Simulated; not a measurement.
## Run report: Hf2N, single-point calculation

System: Hf2N (6 atoms in the cell).
Method: DFT PBEsol, scalar-relativistic, plane waves, PAW, no spin polarisation.

The structure derives from a Materials Project entry. Figures and captions count atoms from 1; the log counts them from 0 in places.

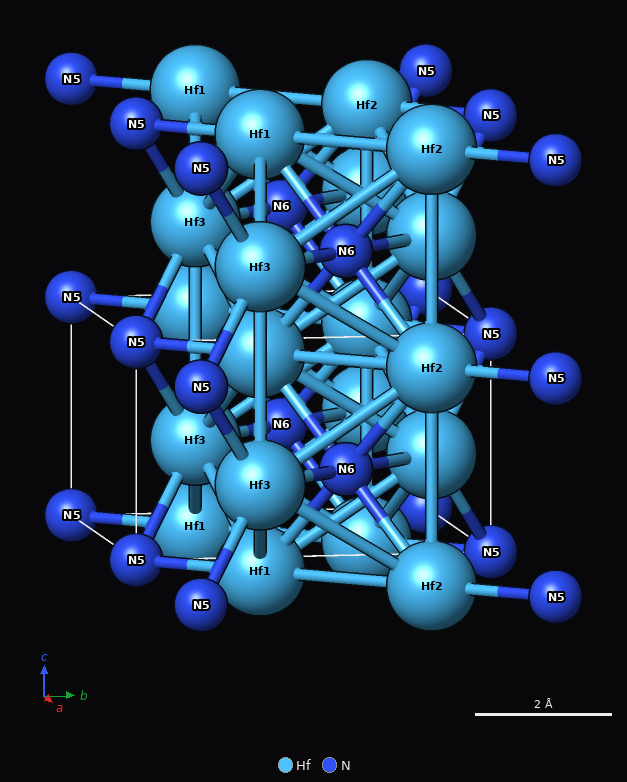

Figure 1. The input geometry (ball-and-stick view of the cell of the calculation, repeated 2 × 1 × 2, seen slightly off an axis; atoms are numbered from 1 in the order of the input). An atom can appear more than once, as a periodic image.

## The input
```yaml
crystal:
  lattice:
    - [5.3131235275, 0.0, 0.0]
    - [0.0, 5.3131235275, 0.0]
    - [0.0, 0.0, 3.2420980894]
  atoms:
    - { symbol: Hf, position: [0.29553637, 0.29553637, 0.0] }
    - { symbol: Hf, position: [0.70446363, 0.70446363, 0.0] }
    - { symbol: Hf, position: [0.79553637, 0.20446363, 0.5] }
    - { symbol: Hf, position: [0.20446363, 0.79553637, 0.5] }
    - { symbol: "N", position: [0.0, 0.0, 0.0] }
    - { symbol: "N", position: [0.5, 0.5, 0.5] }
basis:
  ecutwfc: 420
kpoints:
  mp_grid: { grid: [4, 4, 6] }
hamiltonian:
  xc: pbesol
scf:
  occupations: { method: gaussian, width: 0.1 }
output:
  forces: true
  stress: true
  eigenvalues: true
```

Machine: 4 threads of Intel Xeon @ 2.50GHz (Skylake/Cascade Lake), 189 GiB of memory available, shared host.

Launch command:
```bash
dft run input.yaml --threads 4 --pin off --max-ram 9216MiB --backend cpu --events-out ev --progress --plain --runs-dir out
```

## The program's output
```
Engine: dft, x86_64-unknown-linux-gnu
Pseudopotentials: kind: paw
Pseudopotential: Hf, paw, valence charge 26, recommended cutoff 420 eV (normal), Hf.paw
Pseudopotential: N, paw, valence charge 5, recommended cutoff 420 eV (normal), N.paw
Functional definition: PBEsol
  exchange = pbesol_x
  correlation = pbesol_c
Crystal: 6 atoms, lattice volume = 91.522 Å³
Basis set: ecut = 420 eV, 1811 PW (Γ), exchange–correlation on 72×72×48 points (8 copies of the dense FFT grid, shifted against one another)
Bands: 69, of which v1, the nominal top of the filled ones, is band 57 counted from 1 (56 counted from 0)
Symmetry: 16 space group operations
Space group: P42/mnm (ITA 136), of the structure as read, at distance tolerance 4.5e-5 Å
k-points: 24 of 96
Non-local potential: Hf, projectors of the file, l = 0: 3, l = 1: 2, l = 2: 2, l = 3: 3
Non-local potential: N, projectors of the file, l = 0: 2, l = 1: 2, l = 2: 1
PAW form: soft (Blöchl's): semilocal exchange-correlation on the pseudo side does not see the compensation charge
PAW frozen core: Hf, regenerated for the run's functional, and the local potential with it (the file was generated under x = pbe(κ = 0.804, μ = 0.2195149727645171), c = pbe(β = 0.06672455060314922))
PAW frozen core: N, regenerated for the run's functional, and the local potential with it (the file was generated under x = pbe(κ = 0.804, μ = 0.2195149727645171), c = pbe(β = 0.06672455060314922))
PAW one-centre angular grid: Hf, 590 points (default); XC on 64 Gauss nodes
PAW one-centre angular grid: N, 110 points (default); XC on 64 Gauss nodes
Initial density: superposition of atomic densities (neutral atoms: chi_scale 0, normalization atom), corrected by the library's trained network
Initial wavefunctions: pseudopotential atomic-orbital guess
Functional: x = pbesol(κ = 0.804, μ = 0.12345679012345678), c = pbesol(β = 0.046)
SCF iter   1: F=—  HF=-63157.112077 eV  |F-HF|=—  |Δ(HF+E_count)|=         —  Δρ=6.33e-3  dr2=1.74e-2  ethr=1.77e-3  ⟨swp⟩=4.5  Hψ=4793  notcnv=0  defer=29
preconditioner: auto → Kerker (q_TF=auto, 2.830 Å⁻¹)  [metal: Δε(μ)=0.060 eV  Ē_g=17.821 eV  σ=0.100 eV  W_gap=0.33  n_scr=38 (ndim 8)  ℏωp=40.0 eV  f_vac=0.000  D(μ)=2.12/eV (n_scr^D=10)]
SCF iter   2: F=—  HF=-63157.111060 eV  |F-HF|=—  |Δ(HF+E_count)|=   1.02e-3  Δρ=3.89e-3  dr2=7.12e-3  ethr=1.53e-5  ⟨swp⟩=2.0  Hψ=2563  notcnv=0  defer=42
SCF iter   3: F=—  HF=-63157.110898 eV  |F-HF|=—  |Δ(HF+E_count)|=   1.61e-4  Δρ=8.17e-4  dr2=4.97e-4  ethr=6.24e-6  ⟨swp⟩=2.3  Hψ=2643  notcnv=0  defer=42
SCF iter   4: F=—  HF=-63157.110533 eV  |F-HF|=—  |Δ(HF+E_count)|=   3.66e-4  Δρ=3.51e-4  dr2=8.12e-5  ethr=4.36e-7  ⟨swp⟩=2.0  Hψ=2905  notcnv=0  defer=42
SCF iter   5: F=—  HF=-63157.110497 eV  |F-HF|=—  |Δ(HF+E_count)|=   3.52e-5  Δρ=1.54e-4  dr2=1.51e-5  ethr=7.12e-8  ⟨swp⟩=2.1  Hψ=2598  notcnv=0  defer=42
SCF iter   6: F=—  HF=-63157.110496 eV  |F-HF|=—  |Δ(HF+E_count)|=   1.39e-6  Δρ=3.08e-5  dr2=1.06e-6  ethr=1.32e-8  ⟨swp⟩=2.1  Hψ=2107  notcnv=0  defer=42
SCF iter   7: F=-63157.110496 eV  HF=-63157.110496 eV  |F-HF|=6.73e-8  |Δ(HF+E_count)|=   1.63e-7  Δρ=8.52e-6  dr2=8.98e-8  ethr=8.77e-11  ⟨swp⟩=9.2  Hψ=8395  notcnv=0
SCF 1 converged in 7 iterations: F = -63157.110496 eV  dr2 = 8.98e-8
  greatest PAW one-centre occupation: 0.998 electrons in one spin orbital (limit 2), on the Hf atom at site 3 (counted from 0), in its partial waves of l = 3
```

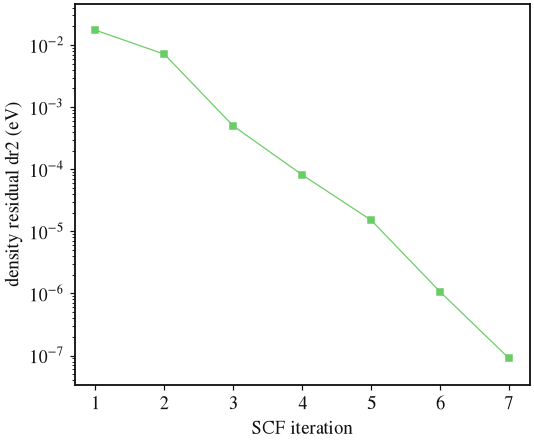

Figure 2. Convergence of the self-consistent field: density residual dr2 against the SCF iteration. The residual falls at every step.

```
SCF converged after 7 iterations
Free energy (F): -63157.110496 eV
Harris-Foulkes:  -63157.110496 eV  (|F-HF|=6.73e-8)
Internal energy: -63157.099874 eV  (E = F + TS)
E sigma→0 (E₀):  -63157.105185 eV
Entropy (-TS):   -0.010622 eV (-1.770 meV/atom)
Fermi energy:    20.868033 eV
--- Per-component energies (eV) ---
  E_band       = 380.119508
  E_kinetic    = 1960.885977
  E_local      = -19976.249415  (includes V_loc(G=0)·N_el)
  E_nonlocal   = -4862.920887
  E_hartree    = 9418.355879
  E_xc         = -1312.308213
  E_vxc        = -1219.491844  (∫ρ·V_xc dr)
  E_paw        = -27473.534520  (= ΣΔE_a)
  E_vpaw       = 5641.171063  (= ΣTr[D̂ρ^β])
  E_aug_tail   = 0.000184  (compensation charges beyond the density's cutoff)
  E_ewald      = -20916.389443
  E_core_change = 5.060564  (= ΣΔE_core)
  E_smearing   = -0.010622  (= −TS)
  E_closure    = -0.000000  (closes the sum)
  Σ components = -63157.110496   (vs F -63157.110496, Δ=0.00e0)
--- Forces (eV/Å), atoms counted from 1 ---
  atom   1  Hf    -0.05352586    -0.05352586     0.00000000
  atom   2  Hf     0.05352586     0.05352586     0.00000000
  atom   3  Hf    -0.05352586     0.05352586     0.00000000
  atom   4  Hf     0.05352586    -0.05352586     0.00000000
  atom   5  N     -0.00000000    -0.00000000     0.00000000
  atom   6  N     -0.00000000     0.00000000     0.00000000
  max |Σ_I F_I| component: 3.47e-17 eV/Å
--- Stress (GPa, compression-positive) ---
       -2.031612       0.000000       0.000000
        0.000000      -2.031612       0.000000
        0.000000       0.000000      -2.864365
  P = ⅓ Tr σ = -2.3092 GPa (-23.092 kbar)
--- Band table (eV; the first three rows and the last of 24) ---
  k-point 0: bands = ["-40.7267", "-40.6615", "-40.6615", "-40.6331", "-10.2133", "-9.7208", "-9.6558", "-9.6558", "-9.4322", "-9.2804", "-9.1952", "-9.1952", "-9.0729", "-9.0729", "-9.0699", "-9.0388", "4.7634", "6.5430", "9.3133", "9.3190", "9.3190", "9.3351", "9.3482", "9.3582", "9.3582", "9.3606", "9.3606", "9.3627", "9.3687", "9.3689", "9.3735", "9.3735", "9.3735", "9.3868", "9.3887", "9.3887", "9.3993", "9.4001", "9.4001", "9.4019", "9.4095", "9.4256", "9.4259", "9.4369", "9.4369", "9.4697", "14.1633", "14.1633", "15.4002", "16.1619", "16.4296", "16.4296", "17.4672", "18.7984", "20.8041", "21.7249", "21.9523", "22.0600", "22.0600", "22.4940", "22.6826", "22.6826", "23.6682", "24.0214", "24.1868", "24.1868", "27.0464", "27.0464", "27.5697"]
  k-point 1: bands = ["-40.7164", "-40.6574", "-40.6574", "-40.6353", "-10.1458", "-9.6678", "-9.6080", "-9.6080", "-9.5057", "-9.3324", "-9.2982", "-9.2982", "-9.2019", "-9.0984", "-9.0984", "-9.0763", "4.9798", "6.4992", "9.3249", "9.3311", "9.3311", "9.3450", "9.3455", "9.3455", "9.3463", "9.3593", "9.3620", "9.3620", "9.3623", "9.3701", "9.3788", "9.3788", "9.3800", "9.3884", "9.3884", "9.3919", "9.3928", "9.4042", "9.4045", "9.4045", "9.4089", "9.4230", "9.4276", "9.4276", "9.4315", "9.4584", "14.6266", "14.6266", "14.8120", "16.4399", "16.4399", "16.9412", "16.9416", "19.2660", "20.4661", "20.6746", "20.6746", "21.0386", "22.4022", "23.1974", "23.8539", "23.8539", "23.9875", "23.9875", "24.0576", "24.8987", "26.8432", "27.2687", "27.2687"]
  k-point 2: bands = ["-40.6912", "-40.6494", "-40.6494", "-40.6443", "-9.9793", "-9.6165", "-9.5529", "-9.5279", "-9.5130", "-9.5130", "-9.4635", "-9.4635", "-9.4024", "-9.1853", "-9.1837", "-9.1837", "5.4593", "6.3081", "9.3332", "9.3332", "9.3460", "9.3486", "9.3531", "9.3531", "9.3567", "9.3595", "9.3622", "9.3622", "9.3676", "9.3771", "9.3771", "9.3773", "9.3794", "9.3830", "9.3949", "9.3976", "9.3976", "9.4010", "9.4060", "9.4060", "9.4067", "9.4151", "9.4151", "9.4157", "9.4314", "9.4597", "14.4865", "15.5233", "15.5233", "15.8931", "16.4007", "16.4007", "18.1818", "19.7564", "19.7564", "19.8852", "19.9779", "20.1178", "23.3058", "23.4964", "23.4964", "24.3563", "24.8437", "24.8437", "24.8587", "26.1278", "26.4608", "26.7309", "26.8096"]
  k-point 23: bands = ["-40.6622", "-40.6622", "-40.6467", "-40.6467", "-10.0468", "-10.0468", "-9.8095", "-9.8095", "-9.3227", "-9.3227", "-9.2901", "-9.2901", "-9.2872", "-9.2872", "-9.1511", "-9.1511", "5.8598", "5.8598", "9.3409", "9.3409", "9.3595", "9.3595", "9.3606", "9.3606", "9.3619", "9.3619", "9.3645", "9.3645", "9.3646", "9.3646", "9.3784", "9.3784", "9.3887", "9.3887", "9.3889", "9.3889", "9.3937", "9.3937", "9.4047", "9.4047", "9.4072", "9.4072", "9.4091", "9.4091", "9.4422", "9.4422", "15.1962", "15.1962", "15.5049", "15.5049", "16.0171", "16.0171", "19.2461", "19.2461", "20.0819", "20.0819", "20.3595", "20.3595", "22.2146", "22.2146", "23.8382", "23.8382", "25.5227", "25.5227", "26.6235", "26.6235", "27.1936", "27.1936", "27.6871"]
```

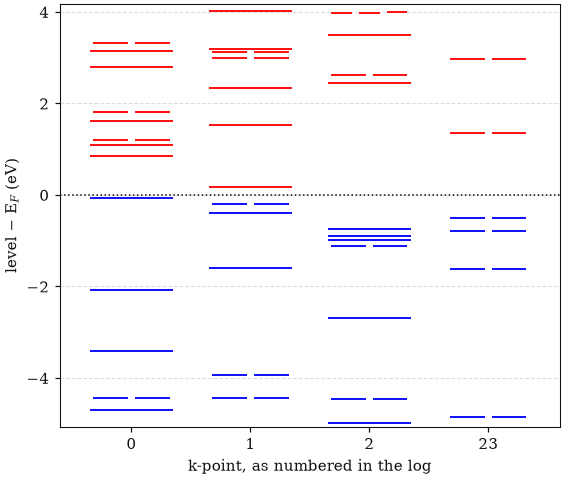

Figure 3. Kohn–Sham levels near the Fermi level (dotted) at the few k-points that the log prints; levels within 0.02 eV of each other stand side by side. The system is metallic on the full mesh.

## Summary

| quantity | value |
| --- | --- |
| outcome | converged |
| space group (tolerance 0.01 Å) | P4₂/mnm (136) |
| electrons treated | 114 |
| free energy | −63157.1105 eV |
| Fermi energy | 20.868 eV |
| gap on the k-point mesh | none (metallic) |
| pressure | −2.31 GPa |
| largest force (length of the vector) | 0.076 eV/Å |
| wall time | 5.2 s (CPU time 16 s) |
| peak memory | 0.53 GiB |

## Notes

Spin–orbit coupling is left out, which matters for Hf.
